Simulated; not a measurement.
**CH5 (doublet): one geometry, many settings at distance C1–H5 along a hydrogen transfer = 1.090 Å**

Aim: run CH5 (doublet) at one geometry under a spread of methods and options, and see what each costs and gives.

Method: the settings change from run to run; program: unnamed code, Gaussian basis.

7 further runs of the same task are left out: 7 that didn't finish.

### 1 The system

The geometry derives from fragments relaxed apart (PBE0/def2-TZVP) and kept rigid, so it is no stationary point. A hydrogen atom is moved between rigid fragments.

6 atoms, charge 0, spin multiplicity 2.

Atoms are counted from 1 here; the program's logs count them from 0.

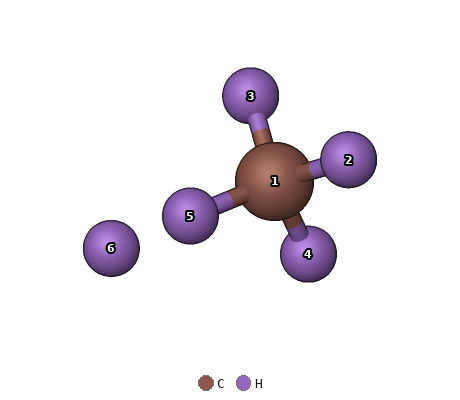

The structure; carbon brown, hydrogen purple; atoms are numbered from 1 in the order of the file.

Coordinates:

```xyz
6
CH5
C    -0.1250    0.0000    0.0000
H    -0.4882    1.0273    0.0000
H    -0.4882   -0.5137    0.8897
H    -0.4882   -0.5137   -0.8897
H     0.9646    0.0000    0.0000
H     1.9890    0.0000    0.0000
```

### 2 CASSCF(3,2)/cc-pVDZ

Input file in.yaml:

```yaml
crystal:
  periodic: [false, false, false]
  atoms:
    - {symbol: C, position_ang: [-0.124970, 0.000000, 0.000000]}
    - {symbol: H, position_ang: [-0.488176, 1.027301, 0.000000]}
    - {symbol: H, position_ang: [-0.488176, -0.513650, 0.889668]}
    - {symbol: H, position_ang: [-0.488176, -0.513650, -0.889669]}
    - {symbol: H, position_ang: [0.964647, 0.000000, 0.000000]}
    - {symbol: H, position_ang: [1.989030, 0.000000, 0.000000]}
basis:
  gaussian: {orbitals: cc-pVDZ}
magnetization: {spin_polarized: false, initial_magnetization: 1}
correlation: {active_space: {window: {electrons: 3, orbitals: 2}}}
```

On the command line:

```bash
$ dft run in.yaml --threads 1 --pin off --events-out ev --progress --plain --max-ram 2393MiB
```

The log of the run:

```text
Functional definition: HF
  name "HF"
  cite "Fock, Z. Phys. 61, 126 (1930) doi:10.1007/BF01340294"
  parent pbe
  exchange = exact_x
  correlation = 0
345 factors; integrals over basis functions are off by at most 1.3e-3 eV
mean field evaluation 1: about -1105.1081 eV, gradient 1.8e1 eV
mean field evaluation 2: about -1105.1081 eV, gradient 1.8e1 eV
mean field evaluation 4: about -1106.2933 eV, gradient 2.5e0 eV
mean field evaluation 8: about -1106.3513 eV, gradient 3.6e-4 eV
mean field -1106.35132865 eV, -40.6576614161 hartree, gradient 1.3e-6 eV, S^2 0.750000; 0 other end points of the search recorded, 0 dependent functions left out
reference -1106.35132865 eV, -40.6576614161 hartree; 6, 5 occupied and 33, 34 virtual orbitals, 345 factors
state -1106.35132865 eV, -40.6576614161 hartree
Total energy: -1106.35132865 eV, -40.6576614161 hartree
```

Run time: 0.24 s. Hardware: 1 thread of Intel Xeon 6975P-C, shared host.

From the report: 2 determinants; active occupations 2.00, 1.00. With so small a space the active step adds no correlation: the energy is the mean field's.

### 3 MP2 on UHF/6-31G

in.yaml: that of step 2 with these lines changed.

```diff
@@ -10,4 +10,5 @@
 basis:
-  gaussian: {orbitals: cc-pVDZ}
-magnetization: {spin_polarized: false, initial_magnetization: 1}
-correlation: {active_space: {window: {electrons: 3, orbitals: 2}}}
+  gaussian: {orbitals: 6-31G}
+magnetization: {spin_polarized: true, initial_magnetization: 1}
+correlation: {method: mp2, electrons: valence}
+output: {forces: true}
```

Same command.

The log of the run:

```text
Functional definition: HF
  name "HF"
  cite "Fock, Z. Phys. 61, 126 (1930) doi:10.1007/BF01340294"
  parent pbe
  exchange = exact_x
  correlation = 0
287 factors; integrals over basis functions are off by at most 4.4e-4 eV
mean field evaluation 1: about -1104.8697 eV, gradient 1.2e1 eV
mean field evaluation 2: about -1104.8658 eV, gradient 1.2e1 eV
mean field evaluation 4: about -1105.8896 eV, gradient 1.8e0 eV
mean field evaluation 8: about -1105.9328 eV, gradient 5.2e-3 eV
mean field -1105.93275257 eV, -40.6422790289 hartree, gradient 4.3e-6 eV, S^2 0.761205; 0 other end points of the search recorded, 0 dependent functions left out
1 core orbitals not correlated: weight in the atoms' cores, before any rotation towards them, 1.000 or more for the frozen orbitals, at most 0.000 for the correlated occupied ones
reference -1105.93275257 eV, -40.6422790289 hartree; 5, 4 occupied and 13, 14 virtual orbitals, 287 factors
second order -2.75933604 eV of doubles, -0.00000000 eV of singles
the calculation of the forces begins
Total energy: -1108.69208861 eV, -40.7436827580 hartree
Atom 0 at    -0.124970     0.000000     0.000000 Å, force    -2.230927     0.000017     0.000000 eV/Å
Atom 1 at    -0.488176     1.027301     0.000000 Å, force     0.021757     0.250996    -0.000000 eV/Å
Atom 2 at    -0.488176    -0.513650     0.889668 Å, force     0.021751    -0.125506     0.217380 eV/Å
Atom 3 at    -0.488176    -0.513650    -0.889669 Å, force     0.021751    -0.125506    -0.217380 eV/Å
Atom 4 at     0.964647     0.000000     0.000000 Å, force    -0.131443    -0.000000    -0.000000 eV/Å
Atom 5 at     1.989030     0.000000     0.000000 Å, force     2.297110     0.000000    -0.000000 eV/Å
Dipole moment:    -0.119447    -0.000000     0.000000 e Å
```

Wall time 0.15 s (1 thread of Intel Xeon 6975P-C, shared host).

From the report: ⟨S²⟩ of the determinant 0.761 (pure doublet: 0.75).

### 4 CCSD on UHF/6-31++G**

in.yaml: that of step 3 with these lines changed.

```diff
@@ -10,5 +10,4 @@
 basis:
-  gaussian: {orbitals: 6-31G}
+  gaussian: {orbitals: "6-31++G**"}
 magnetization: {spin_polarized: true, initial_magnetization: 1}
-correlation: {method: mp2, electrons: valence}
-output: {forces: true}
+correlation: {method: ccsd, electrons: outside_noble_gas, diis_vectors: 12}
```

The command is unchanged.

The log of the run:

```text
Functional definition: HF
  name "HF"
  cite "Fock, Z. Phys. 61, 126 (1930) doi:10.1007/BF01340294"
  parent pbe
  exchange = exact_x
  correlation = 0
455 factors; integrals over basis functions are off by at most 1.4e-3 eV
mean field evaluation 1: about -1104.5272 eV, gradient 1.8e1 eV
mean field evaluation 2: about -1104.5275 eV, gradient 1.8e1 eV
mean field evaluation 4: about -1106.4856 eV, gradient 2.1e0 eV
mean field evaluation 8: about -1106.5512 eV, gradient 1.7e-4 eV
mean field evaluation 16: about -1106.5505 eV, gradient 2.0e-1 eV
mean field -1106.55134807 eV, -40.6650119940 hartree, gradient 8.5e-6 eV, S^2 0.761429; 1 other end points of the search recorded, 0 dependent functions left out
1 core orbitals not correlated: weight in the atoms' cores, before any rotation towards them, 1.000 or more for the frozen orbitals, at most 0.000 for the correlated occupied ones
reference -1106.55134807 eV, -40.6650119940 hartree; 5, 4 occupied and 43, 44 virtual orbitals, 455 factors
second order -4.64564152 eV of doubles, -0.00000000 eV of singles
cycle   1  -5.09565321 eV  change   -4.5e-1 eV  update   4.5e-2
cycle   2  -5.25859599 eV  change   -1.6e-1 eV  update   1.6e-2
cycle   3  -5.27902340 eV  change   -2.0e-2 eV  update   5.4e-3
cycle   4  -5.27852291 eV  change    5.0e-4 eV  update   2.1e-3
cycle   5  -5.27866679 eV  change   -1.4e-4 eV  update   7.1e-4
cycle   6  -5.27880140 eV  change   -1.3e-4 eV  update   2.2e-4
cycle   7  -5.27881772 eV  change   -1.6e-5 eV  update   7.1e-5
cycle   8  -5.27880578 eV  change    1.2e-5 eV  update   1.8e-5
cycle   9  -5.27880486 eV  change    9.2e-7 eV  update   4.8e-6
Total energy: -1111.83015292 eV, -40.8590044944 hartree
```

Wall time 0.81 s (1 thread of Intel Xeon 6975P-C, shared host).

From the report: ⟨S²⟩ of the determinant 0.761 (pure doublet: 0.75); correlation -5.2788 eV; T1 0.010; largest double amplitude 0.04.

### 5 The runs in one table

Where basis and cores are those of an earlier UCCSDT(Q)/cc-pVDZ run (-1111.8785 eV), and the state is the same kind, the miss against it is given.

```csv
level,correlated,functions,energy (eV),from UCCSDT(Q) (meV),time
"CASSCF(3,2)/cc-pVDZ",,39,-1106.3513,5527.2,0.24 s
MP2 on UHF/6-31G,valence,19,-1108.6921,,0.15 s
CCSD on UHF/6-31++G**,outside noble gas,49,-1111.8302,,0.81 s
```

### 6 What came out

```
quantity                          value
    runs                              3
quickest       MP2 on UHF/6-31G, 0.15 s
 slowest  CCSD on UHF/6-31++G**, 0.81 s
```

Total energies in different bases, with other cores or another treatment of relativity can't be set against each other. CCSD on UHF/6-31++G** took 5 times as long as MP2 on UHF/6-31G; the jobs differ in more than the method. Hartree-Fock, CASSCF and CASCI lack dynamic correlation by design.
